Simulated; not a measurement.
# Charge state 0 of B_Al in AlN (P6_3mc)

How does the lattice of AlN (P6_3mc) respond to B_Al at charge 0, and which states lie at the filling edge? The model is a cell of 72 host atoms with 1 Al taken out and 1 B put in.

Main program and level: unnamed code; plane-wave PAW DFT, r2SCAN and HSE06; relaxation and single points of a defect supercell.

### Step 1. Set-up

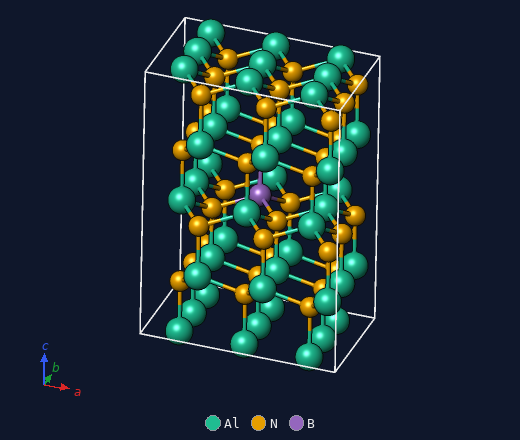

Start, viewed slightly off an axis; aluminium teal, nitrogen orange, boron purple. Some periodic images of atoms are drawn too.

The cell holds 72 atoms: 35 Al, 36 N and 1 B. Cell: a = 9.320 Å, b = 9.320 Å, c = 9.956 Å, α = 90.0°, β = 90.0°, γ = 120.0°. It derives from AlN (space group P6_3mc). Nearest the centre at fractional (0.444, 0.556, 0.500): B34 at 0.00 Å, N11 at 1.89 Å, N43 at 1.89 Å, N35 at 1.89 Å, N40 at 1.90 Å, Al9 at 3.07 Å, Al13 at 3.07 Å, Al41 at 3.07 Å.

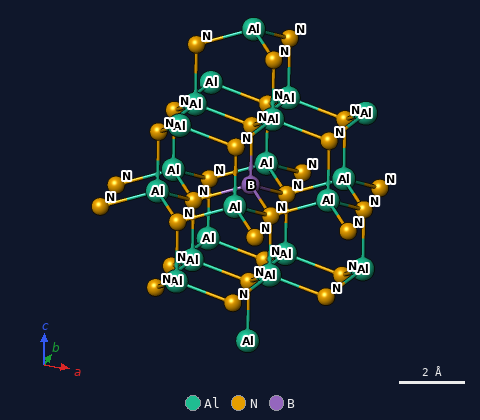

The atoms within 5 Å of the centre.

Coordinates:

```xyz
72
Lattice="9.3196 0.0000 0.0000 -4.6598 8.0710 0.0000 0.0000 0.0000 9.9565" Properties=species:S:1:pos:R:3 pbc="T T T"
Al    1.5533    0.8968    2.4852
Al    0.0000    1.7936    4.9743
N     1.5533    0.8968    4.3848
N     0.0000    1.7936    1.8957
Al    1.5533    0.8968    7.4634
Al    0.0000    1.7936    9.9525
N     1.5533    0.8968    9.3631
N     0.0000    1.7936    6.8739
Al    0.0000    3.5871    2.4852
Al   -1.5533    4.4839    4.9743
N     0.0000    3.5871    4.3848
N    -1.5533    4.4839    1.8957
Al    0.0000    3.5871    7.4634
Al   -1.5533    4.4839    9.9525
N     0.0000    3.5871    9.3631
N    -1.5533    4.4839    6.8739
Al   -1.5533    6.2774    2.4852
Al   -3.1065    7.1742    4.9743
N    -1.5533    6.2774    4.3848
N    -3.1065    7.1742    1.8957
Al   -1.5533    6.2774    7.4634
Al   -3.1065    7.1742    9.9525
N    -1.5533    6.2774    9.3631
N    -3.1065    7.1742    6.8739
Al    4.6598    0.8968    2.4852
Al    3.1065    1.7936    4.9743
N     4.6598    0.8968    4.3848
N     3.1065    1.7936    1.8957
Al    4.6598    0.8968    7.4634
Al    3.1065    1.7936    9.9525
N     4.6598    0.8968    9.3631
N     3.1065    1.7936    6.8739
Al    3.1065    3.5871    2.4852
B     1.5533    4.4839    4.9743
N     3.1065    3.5871    4.3848
N     1.5533    4.4839    1.8957
Al    3.1065    3.5871    7.4634
Al    1.5533    4.4839    9.9525
N     3.1065    3.5871    9.3631
N     1.5533    4.4839    6.8739
Al    1.5533    6.2774    2.4852
Al    0.0000    7.1742    4.9743
N     1.5533    6.2774    4.3848
N     0.0000    7.1742    1.8957
Al    1.5533    6.2774    7.4634
Al    0.0000    7.1742    9.9525
N     1.5533    6.2774    9.3631
N     0.0000    7.1742    6.8739
Al    7.7663    0.8968    2.4852
Al    6.2130    1.7936    4.9743
N     7.7663    0.8968    4.3848
N     6.2130    1.7936    1.8957
Al    7.7663    0.8968    7.4634
Al    6.2130    1.7936    9.9525
N     7.7663    0.8968    9.3631
N     6.2130    1.7936    6.8739
Al    6.2130    3.5871    2.4852
Al    4.6598    4.4839    4.9743
N     6.2130    3.5871    4.3848
N     4.6598    4.4839    1.8957
Al    6.2130    3.5871    7.4634
Al    4.6598    4.4839    9.9525
N     6.2130    3.5871    9.3631
N     4.6598    4.4839    6.8739
Al    4.6598    6.2774    2.4852
Al    3.1065    7.1742    4.9743
N     4.6598    6.2774    4.3848
N     3.1065    7.1742    1.8957
Al    4.6598    6.2774    7.4634
Al    3.1065    7.1742    9.9525
N     4.6598    6.2774    9.3631
N     3.1065    7.1742    6.8739
```

Known beforehand: the electronic dielectric constant, (4.49, 4.49, 4.72), and the static one, (8.15, 8.15, 9.65), computed on the host (DFPT, PBEsol, on the r2SCAN cell), and a cell off the functional's own equilibrium shifts the ionic part.

The cell's shortest repeat is 9.3 Å.

### Step 2. Relaxing the atoms, r2SCAN

Random displacements of about 0.05 Å break the site symmetry at the start, so that the relaxation can reach a distorted minimum if there is one. Forces are taken at one point at (¼, ¼, ¼).

Contents of q0.relax/input.yaml:

```yaml
crystal:
  lattice:
    - [3.10652185, 3.0e-08, 0.0]
    - [-1.55326095, 2.69032682, 0.0]
    - [0.0, 0.0, 4.97823886]
  atoms:
    - { symbol: Al, position: [0.666667, 0.333333, 0.499203] }
    - { symbol: Al, position: [0.333333, 0.666667, 0.999203] }
    - { symbol: "N", position: [0.666667, 0.333333, 0.880797] }
    - { symbol: "N", position: [0.333333, 0.666667, 0.380797] }
  supercell: [3, 3, 2]
  defects: [{ substitution: { at: 33, symbol: B } }]
basis:
  ecutwfc: 500
  xc_grid: 2
hamiltonian:
  xc: r2scan
  pseudopotentials: { kind: paw, paw: { folder: soft_1 } }
kpoints:
  mp_grid: { grid: [1, 1, 1], shift: [0.25, 0.25, 0.25] }
scf:
  occupations: { method: fixed }
  max_iter: 100
output:
  forces: true
  charged_corrections:
    epsilon: [4.49, 4.49, 4.72]
    static_epsilon: [8.15, 8.15, 9.65]
    defect_position: [0.444444, 0.555556, 0.499602]
relax:
  f_tol: 0.02
  max_steps: 60
  random_displacement: { amplitude: 0.05, seed: 2511 }
checkpoint:
  write: "../q0.relax.run"
  compress: false
  write_wavefunctions: true
  write_every: 100000
```

Run with:

```console
dft run input.yaml --threads 8 --pin off --max-ram 18841MiB --backend cpu --events-out ev --progress --plain --runs-dir out
```

Numbers of over 12 decimals in the logs are rounded to 6 here.

What it wrote:

```text
[... repeated set-up lines and file paths are left out, and long positions are rounded to six places ...]
Engine: dft, aarch64-unknown-linux-gnu
Pseudopotentials: kind: paw
Pseudopotential: Al, paw, valence charge 3, recommended cutoff 500 eV (meta_gga), soft_1/Al.paw
Pseudopotential: N, paw, valence charge 5, recommended cutoff 500 eV (meta_gga), soft_1/N.paw
Pseudopotential: B, paw, valence charge 3, recommended cutoff 500 eV (meta_gga), soft_1/B.paw
Functional definition: r2SCAN
  parameter k0 = 0.174
  parameter k1 = 0.065
  parameter a1 = 4.9479
  exchange = r2scan_x(k0 = k0, k1 = k1, a1 = a1)
  correlation = r2scan_c
Crystal: 72 atoms, lattice volume = 748.907 Å³
Basis set: ecut = 500 eV, 18913 PW (Γ), exchange–correlation on 144×144×150 points (8 copies of the dense FFT grid, shifted against one another)
Bands: 216, of which v1, the nominal top of the filled ones, is band 144 counted from 1 (143 counted from 0)
Symmetry: 1 space group operations
k-points: 1
Non-local potential: Al, projectors of the file, l = 0: 2, l = 1: 2, l = 2: 1
Non-local potential: N, projectors of the file, l = 0: 2, l = 1: 2, l = 2: 1
Non-local potential: B, projectors of the file, l = 0: 2, l = 1: 2, l = 2: 1
PAW form: soft (Blöchl's): semilocal exchange-correlation on the pseudo side does not see the compensation charge
PAW frozen core: Al, regenerated for the run's functional (the file was generated under x = pbe(κ = 0.804, μ = 0.219515), c = pbe(β = 0.066725))
PAW frozen core: N, regenerated for the run's functional (the file was generated under x = pbe(κ = 0.804, μ = 0.219515), c = pbe(β = 0.066725))
PAW frozen core: B, regenerated for the run's functional (the file was generated under x = pbe(κ = 0.804, μ = 0.219515), c = pbe(β = 0.066725))
PAW one-centre angular grid: Al, 302 points (default); XC on 160 Gauss nodes
PAW one-centre angular grid: N, 302 points (default); XC on 160 Gauss nodes
PAW one-centre angular grid: B, 302 points (default); XC on 223 of its mesh's 2233 points in the sphere
Initial density: superposition of atomic densities (chi_scale 0.1, normalization cell, long waves kept (reshape's long-wave potential 0.07 eV rms))
Initial wavefunctions: pseudopotential atomic-orbital guess
Functional: x = r2scan, c = r2scan; τ floored in thin density (d = 2e-4 eV/Å³)
SCF iter   1: F=—  HF=-33073.371768 eV  |F-HF|=—  |Δ(HF+E_count)|=         —  Δρ=1.34e-1  dr2=1.67e2  dr2_τ=1.92e1  ethr=3.10e-3  ⟨swp⟩=5.0  Hψ=685  notcnv=0  defer=66
preconditioner: auto → Resta (q_TF=auto, 2.327 Å⁻¹)  ε∞=3.3  [insulator: Δε(μ)=6.268 eV  Ē_g=15.215 eV  n_scr=156 (ndim 8)  ℏωp=23.0 eV  f_vac=0.000  ε∞_Penn≈3.3]
SCF iter   2: F=—  HF=-33032.588542 eV  |F-HF|=—  |Δ(HF+E_count)|=    4.08e1  Δρ=4.72e-2  dr2=1.11e1  dr2_τ=3.78e0  ethr=3.10e-3  ⟨swp⟩=4.0  Hψ=479  notcnv=0  defer=64
SCF iter   3: F=—  HF=-33036.431140 eV  |F-HF|=—  |Δ(HF+E_count)|=    3.84e0  Δρ=2.42e-2  dr2=2.84e0  dr2_τ=1.52e-1  ethr=3.10e-3  ⟨swp⟩=3.0  Hψ=307  notcnv=0  defer=69
SCF iter   4: F=—  HF=-33036.738771 eV  |F-HF|=—  |Δ(HF+E_count)|=   3.08e-1  Δρ=2.84e-3  dr2=4.96e-2  dr2_τ=7.90e-3  ethr=9.87e-4  ⟨swp⟩=3.0  Hψ=299  notcnv=0  defer=68
SCF iter   5: F=—  HF=-33036.732775 eV  |F-HF|=—  |Δ(HF+E_count)|=   6.00e-3  Δρ=9.99e-4  dr2=6.50e-3  dr2_τ=1.15e-3  ethr=1.72e-5  ⟨swp⟩=3.0  Hψ=298  notcnv=0  defer=70
SCF iter   6: F=—  HF=-33036.731851 eV  |F-HF|=—  |Δ(HF+E_count)|=   9.25e-4  Δρ=2.27e-4  dr2=4.41e-4  dr2_τ=3.46e-5  ethr=2.26e-6  ⟨swp⟩=2.0  Hψ=326  notcnv=0  defer=70
SCF iter   7: F=—  HF=-33036.731903 eV  |F-HF|=—  |Δ(HF+E_count)|=   5.23e-5  Δρ=6.31e-5  dr2=2.85e-5  dr2_τ=2.72e-6  ethr=1.53e-7  ⟨swp⟩=2.0  Hψ=263  notcnv=0  defer=70
SCF iter   8: F=-33036.731901 eV  HF=-33036.731906 eV  |F-HF|=5.01e-6  |Δ(HF+E_count)|=   2.83e-6  Δρ=3.09e-5  dr2=6.83e-6  dr2_τ=1.12e-6  ethr=3.47e-9  ⟨swp⟩=4.0  Hψ=578  notcnv=0
SCF 1 converged in 8 iterations: F = -33036.731901 eV  dr2 = 6.83e-6
  greatest PAW one-centre occupation: 0.802 electrons in one spin orbital (limit 2), on the N atom at site 26 (counted from 0), in its partial waves of l = 0
relax step   1: F+E_penalty+E_count = -33036.73190077 eV  Δ(F+E_penalty+E_count) = +0.000e0 eV  max|allowed force component| = 3.371e0 eV/Å  Δτ_max = 0.0000 Å  (8 SCF iters, dr2 threshold 1.00e-5 eV, accepted)
[... the SCF cycles and remarks between the steps are left out from here to the last step ...]
relax step   2: F+E_penalty+E_count = -33039.17842224 eV  Δ(F+E_penalty+E_count) = -2.447e0 eV  max|allowed force component| = 1.807e0 eV/Å  Δτ_max = 0.1544 Å  (6 SCF iters, dr2 threshold 1.00e-4 eV, accepted)
relax step   3: F+E_penalty+E_count = -33039.97000999 eV  Δ(F+E_penalty+E_count) = -7.916e-1 eV  max|allowed force component| = 8.937e-1 eV/Å  Δτ_max = 0.1449 Å  (6 SCF iters, dr2 threshold 1.00e-4 eV, accepted)
relax step   4: F+E_penalty+E_count = -33040.00768070 eV  Δ(F+E_penalty+E_count) = -3.767e-2 eV  max|allowed force component| = 2.955e-1 eV/Å  Δτ_max = 0.0518 Å  (4 SCF iters, dr2 threshold 1.00e-4 eV, accepted)
relax step   5: F+E_penalty+E_count = -33040.01649449 eV  Δ(F+E_penalty+E_count) = -8.814e-3 eV  max|allowed force component| = 2.746e-2 eV/Å  Δτ_max = 0.0112 Å  (4 SCF iters, dr2 threshold 9.55e-6 eV, accepted)
SCF iter   1: F=—  HF=-33040.017283 eV  |F-HF|=—  |Δ(HF+E_count)|=         —  Δρ=1.13e-4  dr2=1.54e-4  dr2_τ=3.96e-4  ethr=7.94e-7  ⟨swp⟩=4.0  Hψ=420  notcnv=0  defer=70
SCF iter   2: F=—  HF=-33040.017268 eV  |F-HF|=—  |Δ(HF+E_count)|=   1.44e-5  Δρ=6.09e-5  dr2=3.48e-5  dr2_τ=7.60e-7  ethr=5.35e-8  ⟨swp⟩=3.0  Hψ=332  notcnv=0  defer=66
SCF iter   3: F=—  HF=-33040.016741 eV  |F-HF|=—  |Δ(HF+E_count)|=   5.27e-4  Δρ=1.83e-5  dr2=2.11e-6  dr2_τ=4.87e-7  ethr=1.21e-8  ⟨swp⟩=2.0  Hψ=258  notcnv=0  defer=66
SCF iter   4: F=—  HF=-33040.016741 eV  |F-HF|=—  |Δ(HF+E_count)|=   1.43e-7  Δρ=5.74e-6  dr2=2.02e-7  dr2_τ=1.80e-8  ethr=7.31e-10  ⟨swp⟩=2.0  Hψ=294  notcnv=0  defer=66
SCF iter   5: F=-33040.016741 eV  HF=-33040.016741 eV  |F-HF|=1.51e-9  |Δ(HF+E_count)|=   6.19e-8  Δρ=1.36e-6  dr2=1.44e-8  dr2_τ=1.67e-9  ethr=3.47e-11  ⟨swp⟩=3.0  Hψ=508  notcnv=0
SCF 6 converged in 5 iterations: F = -33040.016741 eV  dr2 = 1.44e-8
relax step   6: F+E_penalty+E_count = -33040.01674133 eV  Δ(F+E_penalty+E_count) = -2.468e-4 eV  max|allowed force component| = 1.090e-2 eV/Å  Δτ_max = 0.0018 Å  (5 SCF iters, accepted)
NSCF: frozen V_eff on 1 k-points
the band table was solved once a step of the walk had ended and its energy, with any forces and stress, was formed, with the checks that follow a solve (1212 applications of the Hamiltonian). They found nothing against the state; [...]
iter 1 solved again at ethr=5.01e-12 eV; its pass at ethr=3.10e-3 eV (dr2=1.44e-8 eV) is discarded
SCF iter   1: F=—  HF=-33040.016741 eV  |F-HF|=—  |Δ(HF+E_count)|=         —  Δρ=1.36e-6  dr2=1.44e-8  dr2_τ=1.67e-9  ethr=5.01e-12  ⟨swp⟩=1.0  Hψ=602  notcnv=0
SCF iter   2: F=-33040.016741 eV  HF=-33040.016741 eV  |F-HF|=1.19e-9  |Δ(HF+E_count)|=  6.18e-10  Δρ=7.28e-7  dr2=4.22e-9  dr2_τ=2.14e-10  ethr=4.99e-12  ⟨swp⟩=3.0  Hψ=470  notcnv=0
SCF 7 converged in 2 iterations: F = -33040.016741 eV  dr2 = 4.22e-9
NSCF: frozen V_eff on 1 k-points
the band table was solved once a step of the walk had ended and its energy, with any forces and stress, was formed, with the checks that follow a solve (774 applications of the Hamiltonian). They found nothing against the state; [...]
SCF converged after 2 iterations
Free energy (F): -33040.016741 eV
Harris-Foulkes:  -33040.016741 eV  (|F-HF|=1.19e-9)
Internal energy: -33040.016741 eV  (E = F + TS)
E sigma→0 (E₀):  -33040.016741 eV
Fermi energy:    6.634579 eV
--- Per-component energies (eV) ---
  E_band       = 385.971856
  E_kinetic    = 5678.717506
  E_local      = -7638.082412  (includes V_loc(G=0)·N_el)
  E_nonlocal   = 1564.887952
  E_hartree    = 2839.235320
  E_xc         = -3455.626179
  E_vxc        = -4243.837340  (∫ρ·V_xc dr)
  E_paw        = -21380.405679  (= ΣΔE_a)
  E_vpaw       = -881.107009  (= ΣTr[D̂ρ^β])
  E_aug_tail   = 0.000440  (compensation charges beyond the density's cutoff)
  E_vtau       = 226.922145  (kinetic-family band-sum trace: ∫τ·v_τ [+ j·A + Jᵃ·Aᵃ] dr)
  E_ewald      = -10645.557129
  E_core_change = -3.186559  (= ΣΔE_core)
  E_smearing   = -0.000000  (= −TS)
  E_closure    = 0.000000  (closes the sum)
  Σ components = -33040.016741   (vs F -33040.016741, Δ=0.00e0)
--- Forces (eV/Å), atoms counted from 1 ---
  atom   1  Al    -0.00137331     0.00062365     0.00150148
  atom   2  Al    -0.00025061    -0.00062741    -0.00036872
  [... 6 atoms left out ...]
  atom   9  Al    -0.00111267     0.00049471     0.00012727
  [... 1 atom left out ...]
  atom  11  N     -0.00340045     0.00001555    -0.00338360
  [... 1 atom left out ...]
  atom  13  Al     0.00032921     0.00158459     0.00296167
  [... 19 atoms left out ...]
  atom  33  Al     0.00020013     0.00080816    -0.00115298
  atom  34  B      0.00580922    -0.00593245    -0.00129335
  atom  35  N     -0.01091935     0.00567624     0.00228168
  [... 4 atoms left out ...]
  atom  40  N      0.00048311     0.00003406     0.00365574
  atom  41  Al    -0.00010664     0.00288092     0.00229981
  [... 1 atom left out ...]
  atom  43  N     -0.00139244     0.00640367    -0.00145140
  [... 1 atom left out ...]
  atom  45  Al    -0.00056564     0.00015839     0.00105059
  [... 27 atoms left out ...]
  max |Σ_I F_I| component: 3.74e-3 eV/Å
--- Band table (eV) ---
  k-point 0: bands = ["-8.9011", "-8.6079", "-8.4745", "-8.3856", [... 208 left out ...] "17.6918", "17.7255", "17.8114", "17.9896"]
--- Relaxed structure (6 steps of the walk, 6 accepted, 0 SCFs on fresh bases) ---
  F+E_penalty+E_count = -33040.01674133 eV   max|allowed force component| = 1.090e-2 eV/Å
  atoms:
    - { symbol: Al, position: [0.222243, 0.110974, 0.249275] }
    - { symbol: Al, position: [0.116101, 0.225229, 0.499595] }
    [... 6 atoms left out ...]
    - { symbol: Al, position: [0.227651, 0.446815, 0.253267] }
    [... 1 atom left out ...]
    - { symbol: N, position: [0.246116, 0.456553, 0.446827] }
    [... 1 atom left out ...]
    - { symbol: Al, position: [0.224367, 0.445158, 0.742993] }
    [... 19 atoms left out ...]
    - { symbol: Al, position: [0.552704, 0.446793, 0.253286] }
    - { symbol: B, position: [0.444482, 0.555114, 0.503405] }
    - { symbol: N, position: [0.543396, 0.456124, 0.446897] }
    [... 4 atoms left out ...]
    - { symbol: N, position: [0.444553, 0.554982, 0.669071] }
    - { symbol: Al, position: [0.552687, 0.771842, 0.253237] }
    [... 1 atom left out ...]
    - { symbol: N, position: [0.542960, 0.753350, 0.446817] }
    [... 1 atom left out ...]
    - { symbol: Al, position: [0.554368, 0.775157, 0.743011] }
    [... 27 atoms left out ...]
```

Wall time 43 s (8 threads of Arm Neoverse V1, shared host); peak memory 1.7 GiB; 5.2 min of CPU time.

The steps of the relaxation:

| step | energy less that of the first step (eV) | largest force component (eV/Å) |
| --- | --- | --- |
| 1 | 0.0000 | 3.3708 |
| 2 | -2.4465 | 1.8067 |
| 3 | -3.2381 | 0.8937 |
| 4 | -3.2758 | 0.2955 |
| 5 | -3.2846 | 0.0275 |
| 6 | -3.2848 | 0.0109 |

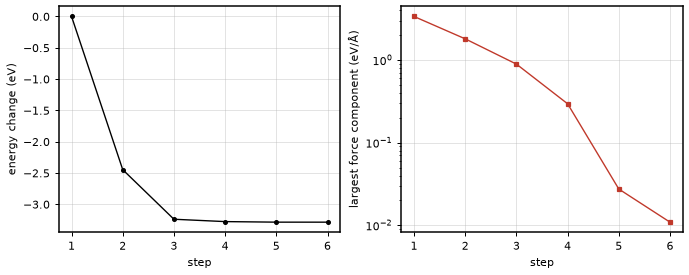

Energy and largest force along the relaxation.

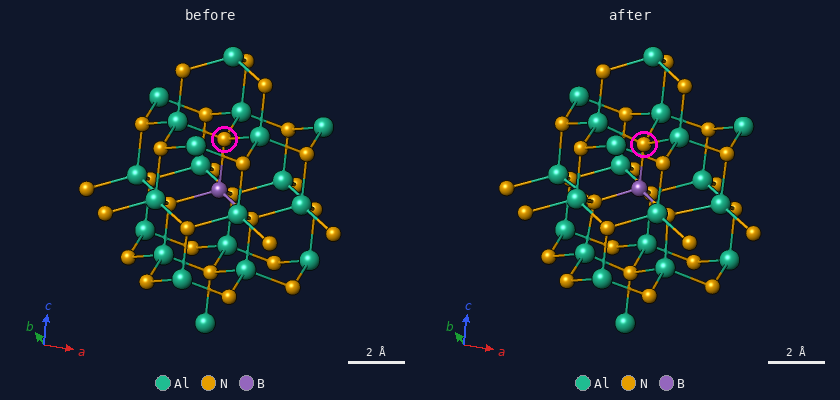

Before and after: the atoms that start within 5 Å of the centre. N40, which moves most, is ringed if it is among them.

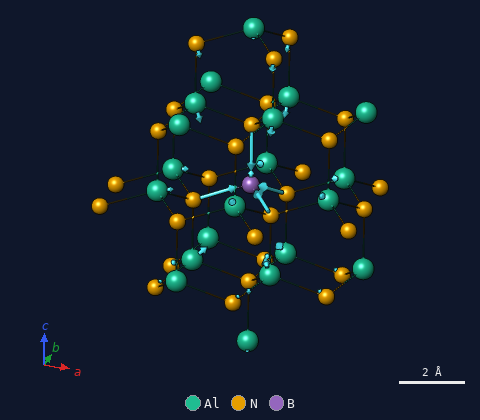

Displacements in the relaxation from the typed sites near the centre, exaggerated, the mean shift taken out; the longest in the cell stands for 0.21 Å.

The atoms that moved most (Å, from the sites as typed, ahead of the random displacement, the mean shift of all atoms taken out):

| atom | dx | dy | dz | length |
| --- | --- | --- | --- | --- |
| N40 | 0.003 | -0.002 | -0.208 | 0.208 |
| N35 | -0.169 | 0.097 | 0.069 | 0.207 |
| N43 | -0.004 | -0.194 | 0.068 | 0.206 |
| N11 | 0.165 | 0.101 | 0.069 | 0.205 |
| Al13 | 0.016 | 0.009 | -0.061 | 0.064 |
| Al37 | -0.015 | 0.009 | -0.061 | 0.064 |
| Al45 | 0.000 | -0.018 | -0.061 | 0.064 |
| Al9 | 0.039 | 0.022 | 0.041 | 0.061 |

The largest force component ends at 0.0109 eV/Å, within the tolerance of 0.02 eV/Å. The energy fell by 3.28 eV, counted from the randomly displaced start.

Neighbours of B34 at the end:

| atom | distance (Å) |
| --- | --- |
| N40 | 1.649 |
| N35 | 1.693 |
| N43 | 1.696 |
| N11 | 1.697 |
| Al37 | 2.973 |
| Al45 | 2.974 |
| Al13 | 2.974 |
| Al33 | 3.042 |
| Al41 | 3.044 |
| Al9 | 3.044 |
| Al58 | 3.066 |
| Al26 | 3.067 |
| Al66 | 3.067 |
| Al2 | 3.068 |
| Al42 | 3.069 |
| Al10 | 3.070 |

(Continued in part 2 of 2.)

[Logs are printed without paths, hosts, clocks, repeated set-up lines and the standing remarks that a program may print on its own settings, such as how far it seeks lower states.]

[Hosts, paths, dates, database ids (printed as entryN), source tags and the programs' standing remarks are cut or masked in the printed files.]

[A defect's name tells the site on which it was built; relaxed atoms can leave that site.]

[For some hosts the program warned that the k-mesh of the response run may be too coarse for force constants and the static dielectric constant; such warnings are not shown here.]
